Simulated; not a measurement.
# The (110) face of CsCl-type BaZn (8-atom slab): surface electronic structure, part 4 of 4

Wanted: the bands by layer, the work function or ionisation potential, and valence spectra of the (110) face of CsCl-type BaZn (8-atom slab).

DFT, PBEsol, plane-wave PAW, default files, scalar-relativistic (the session's first sound run).

So far, work function, upper face (eV): step 2 (relaxing the atoms, PBEsol) 2.64; step 3 (layer-resolved bands, DOS and potential, PBEsol) 2.64; step 4 (with spin–orbit coupling, PBEsol spin-orbit) 2.64; step 5 (core holes, PBEsol) 2.63.

### 6. Constant-energy maps

System of this step: BaZn. The cell holds 8 atoms: 4 Ba and 4 Zn. Its edges and angles: a = 4.079 Å, b = 5.768 Å, c = 22.652 Å, α = 90.0°, β = 90.0°, γ = 90.0°. It derives from BaZn. How the cell was made: stoichiometric; both faces alike. Regions: L1, 2 atoms (1 Ba and 1 Zn); L2, 2 atoms (1 Ba and 1 Zn); L3, 2 atoms (1 Ba and 1 Zn); rest, 2 atoms (1 Ba and 1 Zn). Vacuum lies along c.

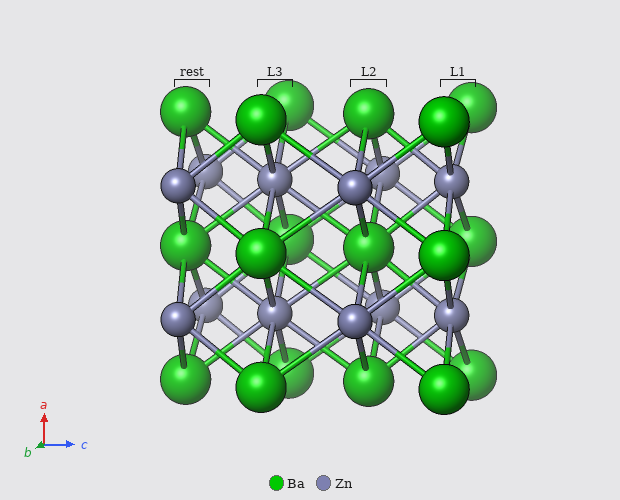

The cell of this step (barium green, zinc blue). 2×1×1 cells are drawn. Some periodic images of atoms are drawn too.

Analysers record intensity over the zone at fixed energy, so the same weights are taken on a square grid of wave vectors.

input.yaml

```yaml
crystal:
  lattice:
    - [4.07851334, 0.0, 0.0]
    - [0.0, 5.7678888797, 0.0]
    - [0.0, 0.0, 22.6518333196]
  atoms:
    - { symbol: Ba, position: [1.0, 0.0, 0.6845816797] }
    - { symbol: Zn, position: [0.5, 0.5, 0.676183694] }
    - { symbol: Ba, position: [1.0, 0.5, 0.56365808] }
    - { symbol: Zn, position: [0.5, 0.0, 0.56365808] }
    - { symbol: Ba, position: [1.0, 0.0, 0.43634192] }
    - { symbol: Zn, position: [0.5, 0.5, 0.43634192] }
    - { symbol: Ba, position: [1.0, 0.5, 0.3154183203] }
    - { symbol: Zn, position: [0.5, 0.0, 0.323816306] }
kpoints:
  mp_grid: { grid: [10, 8, 1] }
scf:
  occupations: { method: fermi_dirac, width: 0.05 }
  n_extra_bands: 16
hamiltonian:
  xc: pbesol
  pseudopotentials: { kind: paw }
output:
  forces: true
  write_potential: true
  volumetric_format: []
  eigenstates:
    kpoints:
      - [0.3800946, 0.1233214, 0.0]
      - [0.4420852, 0.1233214, 0.0]
      - [-0.4959243, 0.1233214, 0.0]
      - [-0.4339338, 0.1233214, 0.0]
      - [-0.3719432, 0.1233214, 0.0]
      - [-0.3099527, 0.1233214, 0.0]
      # [... 113 more points ...]
      - [-0.0619905, 0.0, 0.0]
      - [0.0, 0.0, 0.0]
    e_range: [-3.0, 1.5]
    unfold:
      supercell_matrix: [[1, 0, 0], [0, 1, 0], [0, 0, 1]]
      layers:
        axis: 3
        edges: [0.138833, 0.380079, 0.439538, 0.560462, 0.624119, 0.861167]
```

Command:

```
$ dft run input.yaml --threads 4 --pin off --max-ram 12288MiB --backend cpu --events-out ev --progress --plain --runs-dir out
```

Numbers of over 12 decimals in the logs are rounded to 6 here.

The log of the run:

```text
[...]
Crystal: 8 atoms, lattice volume = 532.871 Å³
Basis set: ecut = 420 eV, 10413 PW (Γ), exchange–correlation on 60×80×320 points (8 copies of the dense FFT grid, shifted against one another)
Bands: 60, of which v1, the nominal top of the filled ones, is band 44 counted from 1 (43 counted from 0)
Symmetry: 8 space group operations
[...]
k-points: 30 of 80
[...]
SCF iter   1: F=—  HF=-36573.655831 eV  |F-HF|=—  |Δ(HF+E_count)|=         —  Δρ=2.03e-3  dr2=6.60e-2  ethr=1.77e-3  ⟨swp⟩=12.1  Hψ=12129  notcnv=0  defer=30
[...]
SCF iter   8: F=-36573.651704 eV  HF=-36573.651704 eV  |F-HF|=6.80e-9  |Δ(HF+E_count)|=   6.78e-8  Δρ=2.05e-6  dr2=2.82e-8  ethr=1.14e-10  ⟨swp⟩=19.0  Hψ=14251  notcnv=0
SCF 1 converged in 8 iterations: F = -36573.651704 eV  dr2 = 2.82e-8
[...]
SCF converged after 8 iterations
Free energy (F): -36573.651704 eV
[...]
Internal energy: -36573.595625 eV  (E = F + TS)
E sigma→0 (E₀):  -36573.623664 eV
Entropy (-TS):   -0.056079 eV (-7.010 meV/atom)
Fermi energy:    2.703954 eV
[...]
--- Forces (eV/Å), atoms counted from 1 ---
  atom   1  Ba     0.00000000     0.00000000     0.01911961
  atom   2  Zn     0.00000000     0.00000000     0.02304378
  atom   3  Ba     0.00000000     0.00000000    -0.22402779
  atom   4  Zn     0.00000000     0.00000000     0.08268075
  atom   5  Ba     0.00000000     0.00000000     0.22402779
  atom   6  Zn     0.00000000     0.00000000    -0.08268075
  atom   7  Ba     0.00000000     0.00000000    -0.01911961
  atom   8  Zn     0.00000000     0.00000000    -0.02304378
  max |Σ_I F_I| component: 6.94e-18 eV/Å
--- Band table (eV; the first three rows and the last of 30) ---
  k-point 0: bands = [... 40 lower, 2.2921, 2.4898, 2.9783, 3.0157, 3.0906, 3.1740, 3.4842, 3.5430, ... 12 higher]
  k-point 1: bands = [... 40 lower, 2.0113, 2.2624, 2.7237, 2.9773, 3.2988, 3.3374, 3.4189, 3.5545, ... 12 higher]
  k-point 2: bands = [... 40 lower, 1.4939, 1.8682, 2.2382, 2.8725, 3.3010, 3.5287, 3.6393, 3.6430, ... 12 higher]
  k-point 29: bands = [... 40 lower, 2.3701, 2.3701, 2.7809, 2.7809, 3.1395, 3.1395, 3.7850, 3.7850, ... 12 higher]
```

It took 34 s on 4 threads of Intel Xeon 6975P-C (Granite Rapids), shared host; peak memory 2.4 GiB; 2.2 min of CPU time.

Numbers from this step:

```
free energy               : -36573.6517 eV
energy at zero smearing   : -36573.6237 eV
smearing term TS          : 0.05608 eV
Fermi energy              : 2.704 eV
symmetry operations       : 8
work function, upper face : 2.64 eV
work function, lower face : 2.64 eV
```

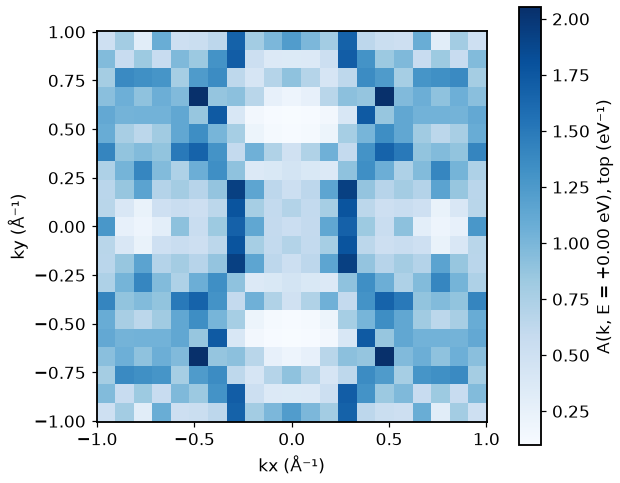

A(k, E = +0.00 eV), top over kx and ky. Zero: Fermi level; centre [0, 0, 0]; axes [1, 0, 0], [0, 1, 0].

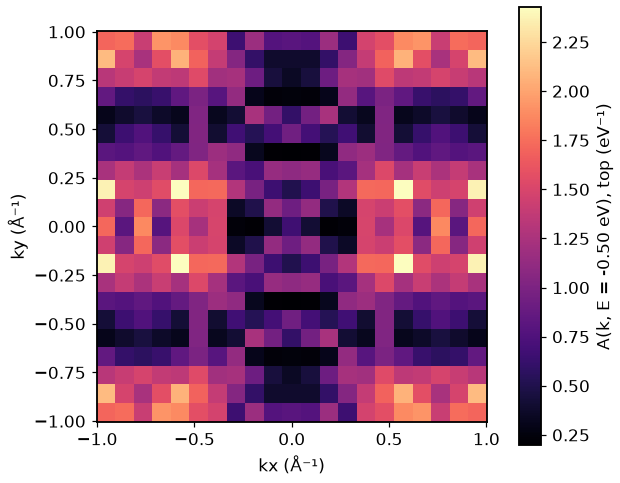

A(k, E = -0.50 eV), top over kx and ky. Zero: Fermi level; centre [0, 0, 0]; axes [1, 0, 0], [0, 1, 0].

Levels are drawn here with a half width of 0.1 eV, so heights of A(k,E) don't compare between steps with other widths.

In the map at +0.00 eV the intensity peaks 0.82 Å⁻¹ from the map's centre (the map runs past the first zone), and 73 % of the points pass 30 % of that peak; the grid step of 0.10 Å⁻¹ is coarse against sharp contours.

### 7. Spin texture

This step: DFT, PBEsol, plane-wave PAW, default files, with spin-orbit coupling.

Spinor states on a small grid round the zone centre. With an inversion centre and no moments every level is a pair of opposite spins, so no net spin is expected.

input.yaml

```yaml
crystal:
  lattice:
    - [4.07851334, 0.0, 0.0]
    - [0.0, 5.7678888797, 0.0]
    - [0.0, 0.0, 22.6518333196]
  atoms:
    - { symbol: Ba, position: [1.0, 0.0, 0.6845816797] }
    - { symbol: Zn, position: [0.5, 0.5, 0.676183694] }
    - { symbol: Ba, position: [1.0, 0.5, 0.56365808] }
    - { symbol: Zn, position: [0.5, 0.0, 0.56365808] }
    - { symbol: Ba, position: [1.0, 0.0, 0.43634192] }
    - { symbol: Zn, position: [0.5, 0.5, 0.43634192] }
    - { symbol: Ba, position: [1.0, 0.5, 0.3154183203] }
    - { symbol: Zn, position: [0.5, 0.0, 0.323816306] }
kpoints:
  mp_grid: { grid: [10, 8, 1] }
  band_path:
    path:
      - [-0.2596462, -0.3671952, 0.0]
      - [-0.1947347, -0.3671952, 0.0]
      - [-0.1298231, -0.3671952, 0.0]
      - [-0.0649116, -0.3671952, 0.0]
      - [0.0, -0.3671952, 0.0]
      - [0.0649116, -0.3671952, 0.0]
      # [... 73 more points ...]
      - [0.1947347, 0.3671952, 0.0]
      - [0.2596462, 0.3671952, 0.0]
    npoints: 1
scf:
  occupations: { method: fermi_dirac, width: 0.05 }
  n_extra_bands: 32
hamiltonian:
  xc: pbesol
  pseudopotentials: { kind: paw_fr }
output:
  forces: true
  write_potential: true
  volumetric_format: []
  fatbands: true
magnetization:
  noncollinear: true
  spin_orbit: true
```

The log of the run:

```text
[...]
Crystal: 8 atoms, lattice volume = 532.871 Å³
Basis set: ecut = 420 eV, 10413 PW (Γ), exchange–correlation on 60×80×320 points (8 copies of the dense FFT grid, shifted against one another)
Bands: 120, of which v1, the nominal top of the filled ones, is band 88 counted from 1 (87 counted from 0)
Symmetry: 8 space group operations + 8 with time reversal
[...]
k-points: 30 of 80
Projection manifold: j_resolved (fully-relativistic pseudo-atomic orbitals)
[...]
SCF iter   1: F=—  HF=-36594.683429 eV  |F-HF|=—  |Δ(HF+E_count)|=         —  Δρ=1.98e-2  dr2=1.51e1  dr2_m=0.00e0 (ungated)  ethr=3.10e-3  |M|=0.00e0 ∫|m|=0.00e0 μB  |m|>n=0.0e0 m-floor=0.0e0 τ_xc=0.0e0  β_m=1.00  ⟨swp⟩=11.9  Hψ=11509  notcnv=0  defer=232
[...]
SCF iter  11: F=-36592.577173 eV  HF=-36592.577174 eV  |F-HF|=6.35e-8  |Δ(HF+E_count)|=   1.21e-7  Δρ=3.69e-6  dr2=5.79e-8  dr2_m=0.00e0 (ungated)  ethr=1.14e-10  |M|=0.00e0 ∫|m|=0.00e0 μB  |m|>n=0.0e0 m-floor=0.0e0 τ_xc=0.0e0  ⟨swp⟩=25.3  Hψ=16661  notcnv=0
SCF 1 converged in 11 iterations: F = -36592.577173 eV  dr2 = 5.79e-8
[...]
SCF converged after 11 iterations
Magnetization: |M| = 0.0000 μB,  M = (+0.0000, +0.0000, +0.0000) μB
Absolute magnetization: 0.0000 μB (∫|m|)
  site 0: m = (+0.0000, +0.0000, +0.0000) μB, |m| = 0.0000 μB  (R = 1.41 Å)
  site 1: m = (+0.0000, +0.0000, +0.0000) μB, |m| = 0.0000 μB  (R = 1.35 Å)
  site 2: m = (+0.0000, +0.0000, +0.0000) μB, |m| = 0.0000 μB  (R = 1.35 Å)
  site 3: m = (+0.0000, +0.0000, +0.0000) μB, |m| = 0.0000 μB  (R = 1.41 Å)
  site 4: m = (+0.0000, +0.0000, +0.0000) μB, |m| = 0.0000 μB  (R = 1.35 Å)
  site 5: m = (+0.0000, +0.0000, +0.0000) μB, |m| = 0.0000 μB  (R = 1.41 Å)
  site 6: m = (+0.0000, +0.0000, +0.0000) μB, |m| = 0.0000 μB  (R = 1.41 Å)
  site 7: m = (+0.0000, +0.0000, +0.0000) μB, |m| = 0.0000 μB  (R = 1.35 Å)
Free energy (F): -36592.577173 eV
[...]
Internal energy: -36592.520830 eV  (E = F + TS)
E sigma→0 (E₀):  -36592.549002 eV
Entropy (-TS):   -0.056343 eV (-7.043 meV/atom)
Fermi energy:    2.701514 eV
[...]
--- Forces (eV/Å), atoms counted from 1 ---
  atom   1  Ba     0.00000000     0.00000000     0.01883088
  atom   2  Zn     0.00000000     0.00000000     0.02147615
  atom   3  Ba     0.00000000     0.00000000    -0.22427292
  atom   4  Zn     0.00000000     0.00000000     0.08242022
  atom   5  Ba     0.00000000     0.00000000     0.22427292
  atom   6  Zn     0.00000000     0.00000000    -0.08242022
  atom   7  Ba     0.00000000     0.00000000    -0.01883088
  atom   8  Zn     0.00000000     0.00000000    -0.02147615
  max |Σ_I F_I| component: 6.94e-18 eV/Å
--- Band table (eV; the first three rows and the last of 30) ---
  k-point 0: bands = [... 84 lower, 2.9718, 2.9718, 3.0115, 3.0115, 3.0877, 3.0877, 3.1747, 3.1747, ... 28 higher]
  k-point 1: bands = [... 84 lower, 2.7217, 2.7217, 2.9754, 2.9754, 3.2980, 3.2980, 3.3322, 3.3322, ... 28 higher]
  k-point 2: bands = [... 84 lower, 2.2369, 2.2369, 2.8708, 2.8708, 3.2998, 3.2998, 3.5258, 3.5258, ... 28 higher]
  k-point 29: bands = [... 84 lower, 2.7755, 2.7755, 2.7755, 2.7755, 3.1340, 3.1340, 3.1340, 3.1340, ... 28 higher]
```

The job ended after 6 min (4 threads; peak memory 6.5 GiB).

This step gave:

```yaml
free_energy: -36592.5772 eV
energy_at_zero_smearing: -36592.5490 eV
smearing_term_ts: 0.05634 eV
fermi_energy: 2.702 eV
work_function_upper_face: 2.642 eV
work_function_lower_face: 2.642 eV
```

The spin that the program lists for each member of a degenerate pair is arbitrary, and the pair's sum vanishes, so no texture is drawn.

### 8. Other settings

This step: DFT, PBEsol, plane-wave PAW, default files, scalar-relativistic; changed: magnetization = {"spin_polarized": true}, hamiltonian.dispersion = "d4", scf.occupations.width = 0.3.

Other settings are tried.

input.yaml

```yaml
crystal:
  lattice:
    - [4.07851334, 0.0, 0.0]
    - [0.0, 5.7678888797, 0.0]
    - [0.0, 0.0, 22.6518333196]
  atoms:
    - { symbol: Ba, position: [1.0, 0.0, 0.6845816797], spin: 2.0 }
    - { symbol: Zn, position: [0.5, 0.5, 0.676183694], spin: 2.0 }
    - { symbol: Ba, position: [1.0, 0.5, 0.56365808], spin: 1.0 }
    - { symbol: Zn, position: [0.5, 0.0, 0.56365808], spin: 3.0 }
    - { symbol: Ba, position: [1.0, 0.0, 0.43634192], spin: 3.0 }
    - { symbol: Zn, position: [0.5, 0.5, 0.43634192], spin: 3.0 }
    - { symbol: Ba, position: [1.0, 0.5, 0.3154183203], spin: 2.0 }
    - { symbol: Zn, position: [0.5, 0.0, 0.323816306], spin: 1.0 }
kpoints:
  mp_grid: { grid: [10, 8, 1] }
scf:
  occupations: { method: fermi_dirac, width: 0.3 }
  n_extra_bands: 16
hamiltonian:
  xc: pbesol
  pseudopotentials: { kind: paw }
  dispersion: d4
output:
  forces: true
  write_potential: true
  volumetric_format: []
  dos:
    projected: true
    de: 0.05
    e_range: [-30, 12]
    method: { smearing: { sigma: 0.15, scheme: gaussian } }
magnetization:
  spin_polarized: true
```

The log of the run:

```text
Warning: the band count 60 (scf.n_extra_bands) hosts the net moment |M| = 17.0000 μB (N_el = 88) but caps the reachable moment at 2·n_bands − N_el = 32.0000 μB, below the 63 bands that the automatic rule leaves for it — a moment growing past the seed, or the majority channel's smearing tail, pins there with fewer empty majority states than that count leaves; raise or omit scf.n_extra_bands unless the cap is intended
[...]
Crystal: 8 atoms, lattice volume = 532.871 Å³
Basis set: ecut = 420 eV, 10413 PW (Γ), exchange–correlation on 60×80×320 points (8 copies of the dense FFT grid, shifted against one another)
Bands: 60, of which v1, the nominal top of the filled ones, is band 44 counted from 1 (43 counted from 0)
Symmetry: 4 space group operations
[...]
k-points: 30 of 80
[...]
Starting moments: Σ|m| = 17 μB on 8 of 8 sites
[...]
SCF iter   1: F=—  HF=-36571.194840 eV  |F-HF|=—  |Δ(HF+E_count)|=         —  Δρ=1.02e-1 (↑1.02e-1 ↓8.67e-2)  dr2=1.43e1  dr2_m=4.33e1  M=2.405 μB ∫|m|=2.405 μB  β_m=0.30  ethr=3.10e-3  ⟨swp⟩=12.4  Hψ=22694  notcnv=0
[...]
spin=Collinear: LDOS preconditioning applied to the charge; magnetization (m = ρ↑ − ρ↓) channel mixes plain (no charge-response kernel on spin).
SCF iter   2: F=—  HF=-36572.809564 eV  |F-HF|=—  |Δ(HF+E_count)|=    1.61e0  Δρ=6.81e-2 (↑6.81e-2 ↓6.80e-2)  dr2=5.80e0  dr2_m=2.25e1  M=1.908 μB ∫|m|=1.908 μB  β_m=0.30  ethr=3.10e-3  ⟨swp⟩=2.8  Hψ=6929  notcnv=0
[...]
SCF iter   7: F=—  HF=-36575.243894 eV  |F-HF|=—  |Δ(HF+E_count)|=   1.15e-1  Δρ=1.26e-2 (↑1.26e-2 ↓1.26e-2)  dr2=1.31e-4  dr2_m=7.76e-1  M=0.703 μB ∫|m|=0.703 μB  β_m=0.30  ethr=1.77e-5  ⟨swp⟩=2.6  Hψ=6011  notcnv=0
[...]
spin-set hold released at iteration 7 (site moments contracting): the magnetisation degrees of freedom join the quasi-Newton model from the next iteration; the mixer history was flushed
SCF iter   8: F=—  HF=-36575.306354 eV  |F-HF|=—  |Δ(HF+E_count)|=   6.25e-2  Δρ=9.02e-3 (↑9.02e-3 ↓8.98e-3)  dr2=8.35e-5  dr2_m=3.96e-1  M=0.583 μB ∫|m|=0.583 μB  β_m=0.65  ethr=1.49e-7  ⟨swp⟩=2.9  Hψ=7311  notcnv=0
[...]
SCF iter  16: F=-36575.386675 eV  HF=-36575.386675 eV  |F-HF|=1.92e-9  |Δ(HF+E_count)|=   1.83e-8  Δρ=3.49e-7 (↑3.49e-7 ↓3.19e-7)  dr2=1.33e-9  dr2_m=6.62e-11  M=0.000 μB ∫|m|=0.000 μB  ethr=1.00e-12  ⟨swp⟩=8.1  Hψ=22757  notcnv=0
SCF 1 converged in 16 iterations: F = -36575.386675 eV  dr2 = 1.33e-9
[...]
WARN: the starting moments were not kept: the SCF closed with an absolute magnetisation of 7.0e-5 μB, where they sum to 17 μB in size (8 sites). That is at most 0.1 of that sum. Measured as dr2_m measures the in/out step, that magnetisation stands 7.1e-11 eV from none, at or under the dr2_threshold of 1.0e-7 eV: it is no larger than a step whose dr2_m would equal this threshold. The system may hold no moment; this SC [...]
[...]
SCF converged after 16 iterations
Magnetization: 0.0000 μB (44.0000 up, 44.0000 down)
Absolute magnetization: 0.0001 μB (∫|ρ↑−ρ↓|, with the PAW one-centre terms)
[...]
Per-site moments (μB) at R_I (Å): [(4.563233586161651e-6, 1.408641), (2.741967104358147e-6, 1.346515), (-1.0383876075431736e-6, 1.346515), (-1.975591976829111e-6, 1.408641), (-1.3488215946811444e-6, 1.346515), (-2.4095245485934534e-6, 1.408641), (4.028169643324964e-6, 1.408641), (1.9137348516080213e-6, 1.346515)]
Free energy (F): -36575.386675 eV
[...]
Internal energy: -36573.272500 eV  (E = F + TS)
E sigma→0 (E₀):  -36574.329587 eV
Entropy (-TS):   -2.114175 eV (-264.272 meV/atom)
Fermi energy:    2.617262 eV
[...]
--- Forces (eV/Å), atoms counted from 1 ---
  atom   1  Ba     0.00000000     0.00000000     0.03455219
  atom   2  Zn     0.00000000     0.00000000     0.06509197
  atom   3  Ba     0.00000000     0.00000000    -0.32303769
  atom   4  Zn     0.00000000     0.00000000     0.05211914
  atom   5  Ba     0.00000000     0.00000000     0.32303772
  atom   6  Zn     0.00000000     0.00000000    -0.05211870
  atom   7  Ba     0.00000000     0.00000000    -0.03455197
  atom   8  Zn     0.00000000     0.00000000    -0.06509319
  max |Σ_I F_I| component: 5.24e-7 eV/Å
--- Band table (eV; the first three rows and the last of 60) ---
  k-point 0 ↑: bands = [... 40 lower, 2.2209, 2.4240, 2.9120, 2.9621, 3.0016, 3.0835, 3.3766, 3.4859, ... 12 higher]
  k-point 1 ↑: bands = [... 40 lower, 1.9342, 2.1877, 2.6480, 2.9117, 3.2223, 3.2522, 3.3553, 3.5015, ... 12 higher]
  k-point 2 ↑: bands = [... 40 lower, 1.4132, 1.7858, 2.1616, 2.8082, 3.2360, 3.4463, 3.5930, 3.5931, ... 12 higher]
  k-point 29 ↓: bands = [... 40 lower, 2.2718, 2.2718, 2.6911, 2.6911, 3.0543, 3.0543, 3.7143, 3.7143, ... 12 higher]
```

It took 58 s on 4 threads; peak memory 2 GiB.

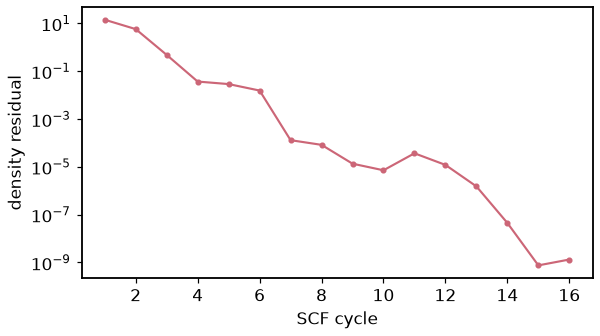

Residual by cycle in this run.

The run finished with changed settings (magnetization = {"spin_polarized": true}, hamiltonian.dispersion = "d4" and scf.occupations.width = 0.3); it serves as a test.

The two runs compared:

| quantity | this run | sound run | difference |
| --- | --- | --- | --- |
| smearing term TS (eV) | 2.1142 | 0.056079 | 2.06 |
| Fermi energy (eV) | 2.6173 | 2.7040 | -0.0867 |
| gap by band count (eV) | -1.1110 | -1.0836 | -0.0275 |
| magnetization (μB) | 3.163e-5 | 0 | 3.2e-5 |
| absolute magnetization (μB) | 7.102e-5 | 0 | 7.1e-5 |
| symmetry operations | 4 | 8 | -4 |
| share of occupied states in no projected shell (of the occupied states in the window) | 0.0544 | 0.0546 | -2.0e-4 |
| DOS at the Fermi level (states/eV/cell) | 6.6928 | 6.8519 | -0.159 |
| work function, upper face (eV) | 2.8283 | 2.64 | 0.188 |
| work function, lower face (eV) | 2.8283 | 2.64 | 0.188 |

One result that differs is the work function, upper face, 2.83 eV against 2.64 eV.

### 9. Summary of results

- work function: 2.64 eV
- Zn 3d centre of the filled part above −10 eV, from the plotted curve, layer 3: -6.87 eV
- Zn 3d centre of the filled part above −10 eV, from the plotted curve, layer 1: -7.03 eV
- Ba core shifts among the listed atoms, from the last listed one: +0.00 to +0.55 eV
- Zn core shifts among the listed atoms, from the last listed one: +0.00 to +0.18 eV

What this shows: The Fermi level of the (110) face of CsCl-type BaZn (8-atom slab) lies 2.64 eV below the vacuum. Only the strongest levels a point were stored, too few to count surface states. Core shifts: Ba +0.00 to +0.55 eV; Zn +0.00 to +0.18 eV. Among the sites run, the most bound Ba 3d level is that of Ba1 (layer 1), bonded to 6 Zn and 4 Ba; the least bound, 0.55 eV shallower, that of Ba5 (layer 2), bonded to 8 Zn and 6 Ba. Among the sites run, the most bound Zn 2p level is that of Zn3 (layer 1), bonded to 6 Ba; the least bound, 0.18 eV shallower, that of Zn7 (layer 2), bonded to 8 Ba. At 21.2 eV the valence spectrum has its highest listed peaks within 10.8 eV at 0.3 eV (Ba 5d*) and 7.0 eV (Zn 3d). At 1486.7 eV the valence spectrum has its highest listed peak within 13 eV at 7.0 eV (Zn 3d). The shell named is the one with most of the intensity, cross sections included, not always the one with most states there. In the main run, from 1486.7 eV towards hard X-rays the Ba 5s share grows by 15 points, as its cross section falls more slowly with photon energy than those of the shells it gains on. With spin-orbit coupling on, the work function stays within 0.02 eV. The structure comes from a computed Materials Project entry, not from a measurement. Semilocal functionals put filled localised shells such as Zn 3d too near the top of the filled states. Small or evenly spaced maxima in the DOS and spectra can be ripples of the k-mesh or the slab's few quantum-well levels. The slab's own atoms span 8.4 Å, so bulk bands appear as a few quantum-well levels, and states of the two faces can mix.

[Logs are printed without paths, hosts, clocks, repeated set-up lines and the standing remarks that a program may print on its own settings, such as how far it seeks lower states.]

[Hosts, paths, dates, database ids (printed as entryN), source tags and the programs' standing remarks are cut or masked in the printed files.]

[Maps of the electrostatic potential energy from the program leave out the sawtooth potential of an applied field or a dipole correction, so their vacuum need not be flat; work functions include it.]
